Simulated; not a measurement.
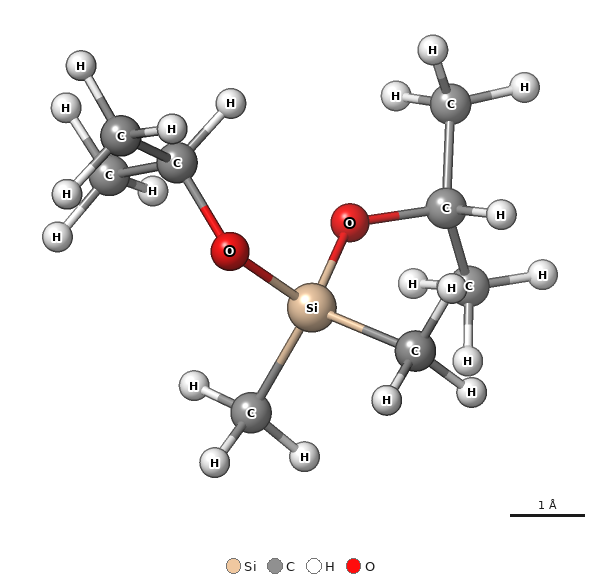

Figure 1. The structure as given in the input (ball-and-stick view, seen at a tilt). Bond lengths as drawn: C–C 1.52 Å, C–H 1.10 to 1.11 Å, C–O 1.42 to 1.43 Å, C–Si 1.87 Å and O–Si 1.66 to 1.67 Å.

**Run report: C$_{8}$H$_{20}$O$_{2}$Si, molecular dynamics (part 1 of 4)**

C$_{8}$H$_{20}$O$_{2}$Si (SiMe2(OiPr)2), computed with RKS BLYP-d4/def2-SVP.

The geometry comes from this level: r2SCAN-D4/def2-SVP.

Output:
```
Functional definition: BLYP
  name "BLYP"
  cite "Becke, Phys. Rev. A 38, 3098 (1988) doi:10.1103/PhysRevA.38.3098"
  cite "Lee, Yang & Parr, Phys. Rev. B 37, 785 (1988) doi:10.1103/PhysRevB.37.785"
  parameter beta = 0.0042
  parameter a = 0.04918
  parameter b = 0.132
  parameter c = 0.2533
  parameter d = 0.349
  exchange = b88_x(beta = beta)
  correlation = lyp_c(a = a, b = b, c = c, d = d)
these checks for a lower state are left out or cut short: starts
2906 factors; their error is unknown
mean field evaluation 1: about -20541.0555 eV, gradient 1.3e2 eV
mean field evaluation 2: about -20484.1570 eV, gradient 1.9e2 eV
mean field evaluation 4: about -20578.3086 eV, gradient 1.5e1 eV
mean field evaluation 8: about -20578.7743 eV, gradient 3.3e-1 eV
mean field evaluation 16: about -20578.6301 eV, gradient 4.8e-4 eV
mean field -20578.63010084 eV, -756.2507075095 hartree, gradient 5.3e-5 eV, S^2 0.000000; 0 other end points of the search recorded, 0 dependent functions left out
the calculation of the forces begins
reference -20578.63057731 eV, -756.2507250194 hartree; 49, 49 occupied and 209, 209 virtual orbitals, 2906 factors
md step     0: t =     0.00 fs  T =   290.3 K  F+E_penalty+E_count = -20580.35245965 eV  E_kin = 1.163340 eV  (30 SCF iters)
these checks for a lower state are left out or cut short: starts, cluster_reference, orbital_swaps, neighbouring_geometries, increment
2906 factors; their error is unknown
mean field -20578.11314287 eV, -756.2317096543 hartree, gradient 1.1e-5 eV, S^2 0.000000; 0 other end points of the search recorded, 0 dependent functions left out
the calculation of the forces begins
reference -20578.11361942 eV, -756.2317271674 hartree; 49, 49 occupied and 209, 209 virtual orbitals, 2906 factors
md step     1: t =     2.00 fs  T =   194.0 K  F+E_penalty+E_count = -20579.83649219 eV  E_kin = 0.777446 eV  (30 SCF iters, 5 dispersion substeps)
[... from here on the SCF iterations and repeated set-up lines of each step are left out, up to the last step ...]
md step     2: t =     4.00 fs  T =   175.5 K  F+E_penalty+E_count = -20579.86372292 eV  E_kin = 0.703253 eV  (30 SCF iters, 5 dispersion substeps)
md step     3: t =     6.00 fs  T =   130.8 K  F+E_penalty+E_count = -20579.64211221 eV  E_kin = 0.524027 eV  (30 SCF iters, 5 dispersion substeps)
md step     4: t =     8.00 fs  T =   119.2 K  F+E_penalty+E_count = -20579.44944272 eV  E_kin = 0.477510 eV  (31 SCF iters, 5 dispersion substeps)
md step     5: t =    10.00 fs  T =   201.9 K  F+E_penalty+E_count = -20579.82723293 eV  E_kin = 0.808862 eV  (31 SCF iters, 5 dispersion substeps)
md step     6: t =    12.00 fs  T =   192.5 K  F+E_penalty+E_count = -20579.68181763 eV  E_kin = 0.771205 eV  (31 SCF iters, 5 dispersion substeps)
md step     7: t =    14.00 fs  T =   208.9 K  F+E_penalty+E_count = -20579.71878588 eV  E_kin = 0.837101 eV  (30 SCF iters, 5 dispersion substeps)
md step     8: t =    16.00 fs  T =   209.7 K  F+E_penalty+E_count = -20579.76296086 eV  E_kin = 0.840470 eV  (30 SCF iters, 5 dispersion substeps)
md step     9: t =    18.00 fs  T =   143.2 K  F+E_penalty+E_count = -20579.46094752 eV  E_kin = 0.573626 eV  (30 SCF iters, 5 dispersion substeps)
md step    10: t =    20.00 fs  T =   203.7 K  F+E_penalty+E_count = -20579.74797209 eV  E_kin = 0.816080 eV  (32 SCF iters, 5 dispersion substeps)
md step    11: t =    22.00 fs  T =   198.5 K  F+E_penalty+E_count = -20579.80532674 eV  E_kin = 0.795592 eV  (31 SCF iters, 5 dispersion substeps)
md step    12: t =    24.00 fs  T =   189.8 K  F+E_penalty+E_count = -20579.70372637 eV  E_kin = 0.760714 eV  (32 SCF iters, 5 dispersion substeps)
md step    13: t =    26.00 fs  T =   219.0 K  F+E_penalty+E_count = -20579.90071434 eV  E_kin = 0.877613 eV  (31 SCF iters, 5 dispersion substeps)
md step    14: t =    28.00 fs  T =   143.0 K  F+E_penalty+E_count = -20579.55625517 eV  E_kin = 0.572992 eV  (31 SCF iters, 5 dispersion substeps)
md step    15: t =    30.00 fs  T =   152.8 K  F+E_penalty+E_count = -20579.57472575 eV  E_kin = 0.612356 eV  (32 SCF iters, 5 dispersion substeps)
md step    16: t =    32.00 fs  T =   190.6 K  F+E_penalty+E_count = -20579.74114087 eV  E_kin = 0.763699 eV  (32 SCF iters, 5 dispersion substeps)
md step    17: t =    34.00 fs  T =   147.5 K  F+E_penalty+E_count = -20579.46028349 eV  E_kin = 0.590942 eV  (32 SCF iters, 5 dispersion substeps)
md step    18: t =    36.00 fs  T =   196.8 K  F+E_penalty+E_count = -20579.71032704 eV  E_kin = 0.788626 eV  (31 SCF iters, 5 dispersion substeps)
md step    19: t =    38.00 fs  T =   170.4 K  F+E_penalty+E_count = -20579.48841336 eV  E_kin = 0.682742 eV  (14 SCF iters, 5 dispersion substeps)
md step    20: t =    40.00 fs  T =   170.6 K  F+E_penalty+E_count = -20579.47848706 eV  E_kin = 0.683646 eV  (31 SCF iters, 5 dispersion substeps)
md step    21: t =    42.00 fs  T =   215.1 K  F+E_penalty+E_count = -20579.68676199 eV  E_kin = 0.861918 eV  (31 SCF iters, 5 dispersion substeps)
md step    22: t =    44.00 fs  T =   202.2 K  F+E_penalty+E_count = -20579.55131252 eV  E_kin = 0.810088 eV  (32 SCF iters, 5 dispersion substeps)
md step    23: t =    46.00 fs  T =   254.3 K  F+E_penalty+E_count = -20579.77542498 eV  E_kin = 1.019110 eV  (30 SCF iters, 5 dispersion substeps)
md step    24: t =    48.00 fs  T =   223.0 K  F+E_penalty+E_count = -20579.58938510 eV  E_kin = 0.893513 eV  (31 SCF iters, 5 dispersion substeps)
these checks for a lower state are left out or cut short: starts, cluster_reference, orbital_swaps, neighbouring_geometries, increment
2906 factors; their error is unknown
mean field evaluation 192: about -20577.7293 eV, gradient 5.5e0 eV
mean field -20577.67166583 eV, -756.2154856724 hartree, gradient 1.1e-5 eV, S^2 0.000000; 0 other end points of the search recorded, 0 dependent functions left out
the calculation of the forces begins
reference -20577.67214827 eV, -756.2155034018 hartree; 49, 49 occupied and 209, 209 virtual orbitals, 2906 factors
these checks for a lower state are left out or cut short: starts
2906 factors; their error is unknown
mean field -20577.67166583 eV, -756.2154856724 hartree, gradient 2.5e-5 eV, S^2 0.000000; 0 other end points of the search recorded, 0 dependent functions left out
the calculation of the forces begins
reference -20577.67214827 eV, -756.2155034018 hartree; 49, 49 occupied and 209, 209 virtual orbitals, 2906 factors
md step    25: t =    50.00 fs  T =   200.2 K  F+E_penalty+E_count = -20579.37114845 eV  E_kin = 0.802251 eV  (13 SCF iters, 5 dispersion substeps)
```

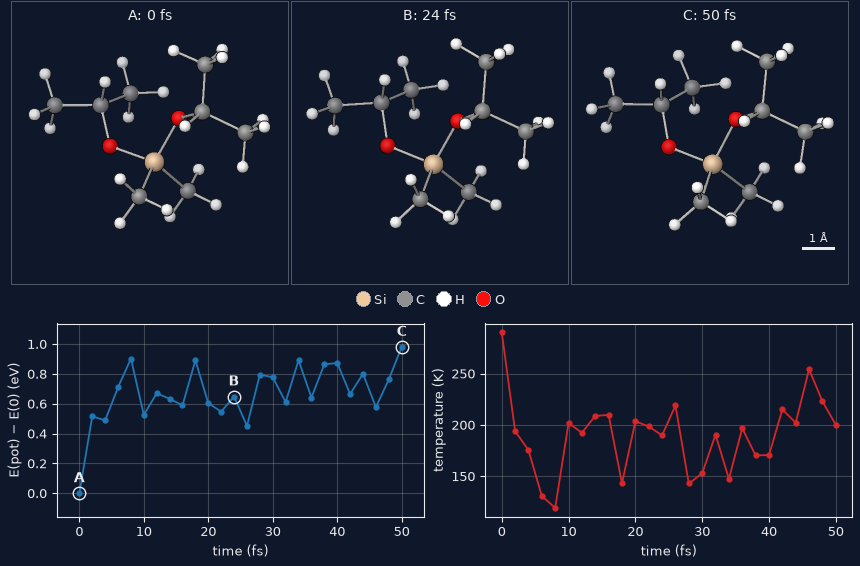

Figure 2. Frames of the molecular dynamics (ball-and-stick, seen at a tilt) above the curves, on which the letters mark them. The trajectory kept here has 26 frames over 50 fs. The temperature starts at 290 K, ranges from 119 to 290 K and averages 191 K over the second half. The potential energy ends 0.981 eV above its first value. After an unweighted best fit of the last frame on the first, the root-mean-square displacement is 0.24 Å, and H4 has moved furthest (0.62 Å).

```
Total energy: -20579.37163089 eV, -756.2779582363 hartree
Atom 0 at     0.655921    -0.617339     0.626464 Å, force     0.810901     0.443431    -0.463137 eV/Å
Atom 1 at     0.879333    -0.731219     2.481049 Å, force     1.256365     0.011917     0.643076 eV/Å
Atom 2 at     0.920545    -1.809750     2.844109 Å, force    -0.182200     0.937932    -0.132056 eV/Å
Atom 3 at     0.210688    -0.091948     3.082669 Å, force    -0.602286    -0.352200     0.045004 eV/Å
Atom 4 at     1.884416    -0.241842     2.725449 Å, force    -0.550138    -0.663381    -0.311400 eV/Å
Atom 5 at     2.381198    -0.817186    -0.187235 Å, force    -0.195017     0.782274    -0.925456 eV/Å
Atom 6 at     2.715483    -1.867111    -0.015156 Å, force     0.184464     0.214839    -0.387435 eV/Å
Atom 7 at     3.133049    -0.106507     0.263186 Å, force    -0.386836    -0.453041    -0.017665 eV/Å
Atom 8 at     2.350939    -0.509518    -1.315466 Å, force    -0.019189    -0.834927     1.460508 eV/Å
Atom 9 at    -0.002809     0.838278     0.102087 Å, force     0.122625     1.099591     0.502694 eV/Å
Atom 10 at     0.030538     2.158256     0.727049 Å, force    -1.165485     0.062703    -1.317802 eV/Å
Atom 11 at    -1.000622     3.054509    -0.059020 Å, force     1.204207    -0.094673     0.559019 eV/Å
Atom 12 at     1.418848     2.789381     0.675424 Å, force     2.076542    -0.873134    -0.615975 eV/Å
Atom 13 at    -0.352403     2.064119     1.775357 Å, force     0.269880     0.053363    -0.102655 eV/Å
Atom 14 at    -0.642699     3.327351    -1.070877 Å, force     0.378216     0.034299     0.047272 eV/Å
Atom 15 at    -1.108291     3.985795     0.546094 Å, force    -0.495115    -0.159020    -0.322664 eV/Å
Atom 16 at    -1.914089     2.496501    -0.252518 Å, force    -0.762448    -0.106662     0.402806 eV/Å
Atom 17 at     2.142899     2.077652     1.260862 Å, force    -0.768801     1.365138    -0.534863 eV/Å
Atom 18 at     1.858782     2.768537    -0.428481 Å, force    -0.947507     0.146498     1.730584 eV/Å
Atom 19 at     1.460820     3.867064     1.059055 Å, force    -0.026200    -1.123404    -0.192064 eV/Å
Atom 20 at    -0.429305    -1.742348     0.049430 Å, force     0.169114    -0.133911    -0.001377 eV/Å
Atom 21 at    -1.412844    -1.497170    -0.957129 Å, force    -0.728903    -2.175653    -0.245247 eV/Å
Atom 22 at    -2.201560    -2.884204    -1.168354 Å, force    -0.119431     0.168742     2.241652 eV/Å
Atom 23 at    -0.885689    -1.072804    -2.305311 Å, force    -0.538636    -0.032646    -2.245240 eV/Å
Atom 24 at    -2.147201    -0.765057    -0.573258 Å, force    -0.113410     0.149378    -0.009364 eV/Å
Atom 25 at    -1.650296    -3.856566    -1.376023 Å, force     0.199472     1.130609     0.129572 eV/Å
Atom 26 at    -2.931878    -2.750144    -1.945948 Å, force    -0.746518     0.124498    -0.889466 eV/Å
Atom 27 at    -2.814003    -3.066690    -0.211170 Å, force     0.668468     0.029900    -0.862175 eV/Å
Atom 28 at    -0.362683    -0.105370    -2.409430 Å, force    -0.385207     0.381176     0.459610 eV/Å
Atom 29 at    -0.121156    -1.778430    -2.680051 Å, force    -0.026862    -0.447237     0.073569 eV/Å
Atom 30 at    -1.764691    -1.124460    -3.099710 Å, force     1.419935     0.313602     1.280675 eV/Å
Dipole moment:     0.077699     0.289165     0.133718 e Å
Checks for a lower state left out: starts
```

Trajectory as extended XYZ (Å, eV, eV/Å), 26 frames, from step=0 to step=25:
```
31
Properties=species:S:1:pos:R:3:forces:R:3 step=0 time_fs=0.0 energy=-20580.35246 temperature=290.3
Si    0.6974   -0.5904    0.5348    0.2217  -0.0555   0.1226
C     0.8480   -0.7791    2.3857    0.0061  -0.0130   0.0848
H     1.1967   -1.7955    2.6308    0.0756  -0.2169   0.0562
H    -0.1265   -0.6356    2.8798   -0.2020   0.0355   0.1039
H     1.5659   -0.0665    2.8236    0.1464   0.1505   0.0812
C     2.3509   -0.7893   -0.3113    0.0672   0.0008  -0.0494
H     2.7315   -1.8161   -0.1850    0.0829  -0.2200   0.0285
H     3.1058   -0.0959    0.0945    0.1509   0.1503   0.0905
H     2.2623   -0.5950   -1.3921   -0.0222   0.0357  -0.2182
O     0.0084    0.8784    0.1227   -0.1511  -0.0289  -0.3065
C     0.0012    2.0929    0.8606   -0.0369   0.0531   0.1624
C    -1.1177    2.9597    0.3083   -0.1098   0.0748  -0.0261
C     1.3600    2.7762    0.7736    0.1326   0.0530   0.0228
H    -0.2164    1.8716    1.9271   -0.0367  -0.0171   0.1906
H    -0.9262    3.1882   -0.7525    0.0207   0.0650  -0.2307
H    -1.1974    3.9069    0.8640   -0.0306   0.2161   0.1120
H    -2.0794    2.4296    0.3759   -0.2238  -0.1001   0.0070
H     2.1509    2.1439    1.2082    0.1732  -0.1084   0.0846
H     1.6169    2.9681   -0.2808    0.0730   0.0496  -0.2124
H     1.3590    3.7356    1.3150    0.0157   0.2125   0.1144
O    -0.3509   -1.7637   -0.0058    0.0530  -0.3098   0.1949
C    -1.3707   -1.6287   -0.9925   -0.1531   0.0677  -0.0381
C    -2.1511   -2.9315   -1.0132   -0.0850  -0.0927   0.0004
C    -0.7733   -1.2828   -2.3505    0.0504   0.0696  -0.1270
H    -2.0468   -0.8036   -0.6900   -0.1357   0.1448   0.0398
H    -1.4911   -3.7618   -1.3126    0.1234  -0.1964  -0.0649
H    -2.9922   -2.8770   -1.7217   -0.1944  -0.0068  -0.1549
H    -2.5474   -3.1549   -0.0115   -0.0989  -0.0662   0.2161
H    -0.2607   -0.3089   -2.3092    0.0943   0.1772  -0.0238
H    -0.0484   -2.0555   -2.6557    0.1523  -0.1435  -0.0796
H    -1.5590   -1.2193   -3.1202   -0.1592   0.0191  -0.1810
31
Properties=species:S:1:pos:R:3:forces:R:3 step=1 time_fs=2.0 energy=-20579.83649 temperature=194.0
Si    0.6942   -0.5972    0.5362    0.3882   0.3662   0.2942
C     0.8423   -0.7790    2.3892   -1.6717   1.1677  -0.2788
H     1.1804   -1.7559    2.6063    0.4418  -1.8166   0.5449
H    -0.1331   -0.5713    2.9240    0.5216  -0.2981  -0.3855
H     1.5645   -0.0955    2.7958    0.8599   0.8140   0.4104
C     2.3507   -0.8017   -0.3134    0.2655   0.9814   0.8212
H     2.7034   -1.8129   -0.1508    0.3871  -0.8093  -0.0436
H     3.1273   -0.0922    0.0758   -0.2726  -0.2543   0.0998
H     2.2910   -0.5819   -1.3702   -0.1764  -0.0611  -0.9535
O     0.0178    0.8770    0.1358   -0.3013  -0.2542  -0.4846
C    -0.0056    2.0866    0.8486    0.5590   0.7070  -0.0076
C    -1.1121    2.9647    0.2973   -0.0218  -0.0904  -0.4309
C     1.3645    2.7745    0.7735   -1.7410   0.3975   0.9307
H    -0.2481    1.9314    1.9051   -0.0613  -0.3922   0.7029
H    -0.9262    3.1804   -0.7817   -0.0265   0.1683   0.2329
H    -1.1736    3.8981    0.8967   -0.2321  -0.0447  -0.2250
H    -2.0393    2.3698    0.3487   -0.3535   0.2317   0.0757
H     2.1316    2.1764    1.1814    1.3606  -1.0676   0.9680
H     1.6115    2.9404   -0.2308    0.4966   0.4280  -2.2585
H     1.3275    3.7412    1.2808    0.1238   0.4380   0.3357
O    -0.3537   -1.7529   -0.0020   -0.2299  -0.7460   0.0376
C    -1.3781   -1.6374   -0.9851   -0.3746   1.7985   0.0486
C    -2.1499   -2.9335   -1.0184   -0.6424  -0.2373  -1.0167
C    -0.7786   -1.2571   -2.3580    2.5738  -1.0008   1.9849
H    -2.0847   -0.7851   -0.6427    0.5944  -0.7925  -0.4538
H    -1.4703   -3.7653   -1.2889   -0.0311  -0.0730  -0.1861
H    -3.0180   -2.8781   -1.7673    0.8206  -0.1360   0.7701
H    -2.5238   -3.1544   -0.0189   -0.3995  -0.1185   0.4779
H    -0.1896   -0.3236   -2.3666   -0.3550   0.3110   0.1925
H    -0.0250   -2.0472   -2.6352   -0.3991   0.1471   0.0356
H    -1.5227   -1.2569   -3.0700   -2.1032   0.2363  -2.2391
31
Properties=species:S:1:pos:R:3:forces:R:3 step=2 time_fs=4.0 energy=-20579.86372 temperature=175.5
Si    0.6931   -0.6035    0.5383    0.4715   0.6585   0.3871
C     0.8315   -0.7749    2.3908   -0.7644   0.4601   0.2430
H     1.1832   -1.7844    2.6049   -0.0592  -0.6307   0.3729
H    -0.1223   -0.5231    2.9537    0.5916  -0.4581  -0.4941
H     1.5940   -0.0986    2.7788    0.4962   0.4342   0.1931
C     2.3502   -0.8094   -0.3129    0.5142   0.7155   0.4193
H     2.6901   -1.8395   -0.1171    0.2453  -0.1995  -0.3000
H     3.1379   -0.0986    0.0633   -0.3683  -0.3546   0.1973
H     2.3118   -0.5640   -1.3852   -0.2079  -0.3857  -0.3307
O     0.0251    0.8756    0.1490   -0.4394  -0.4035  -0.6234
C    -0.0132    2.0829    0.8378    0.9154   1.0771   0.6321
C    -1.1066    2.9711    0.2858   -0.2259  -0.5387  -0.5682
C     1.3643    2.7749    0.7754   -0.9357   0.5039  -0.1762
H    -0.2802    1.9759    1.9115    0.1086  -0.5207   0.2713
H    -0.9287    3.1792   -0.7997    0.0004   0.2963   0.3702
H    -1.1605    3.8811    0.9247   -0.3770  -0.0627  -0.4176
H    -2.0096    2.3236    0.3226   -0.3161   0.5737   0.1175
H     2.1540    2.1674    1.1879    0.6735  -0.4587   0.6780
H     1.6250    2.9372   -0.2696    0.1285   0.1400  -0.7143
H     1.3051    3.7700    1.2560    0.2438  -0.0295   0.2003
O    -0.3572   -1.7432    0.0015   -0.4499  -1.0680  -0.0892
C    -1.3877   -1.6404   -0.9786   -0.0373   2.3565  -0.1754
C    -2.1508   -2.9357   -1.0294   -0.6486  -0.5415  -0.3940
C    -0.7778   -1.2343   -2.3605    0.9833  -1.5153   0.5992
H    -2.0951   -0.7958   -0.6204    0.5590  -0.7873  -0.5156
H    -1.4578   -3.7730   -1.2709   -0.1474   0.0704  -0.2510
H    -3.0124   -2.8823   -1.7899    0.8653  -0.1770   0.8844
H    -2.5185   -3.1545   -0.0063   -0.3155  -0.0105  -0.1321
H    -0.1383   -0.3306   -2.4154   -0.7058   0.3903   0.3159
H    -0.0199   -2.0362   -2.6068   -0.5268   0.1068  -0.0532
H    -1.5695   -1.2864   -3.1050   -0.2715   0.3587  -0.6467
```

Cost: the run behind this (31 atoms in its input) took 70 s (wall time) on one NVIDIA H100 GPU, with 2 threads of AMD EPYC 7R13. Command: `dft run in.yaml --threads 2 --pin off --events-out ev --progress --plain --max-ram 32768MiB --backend cuda --devices 0, --max-vram 18GiB`. The host and GPU were shared, and the program was a development build.
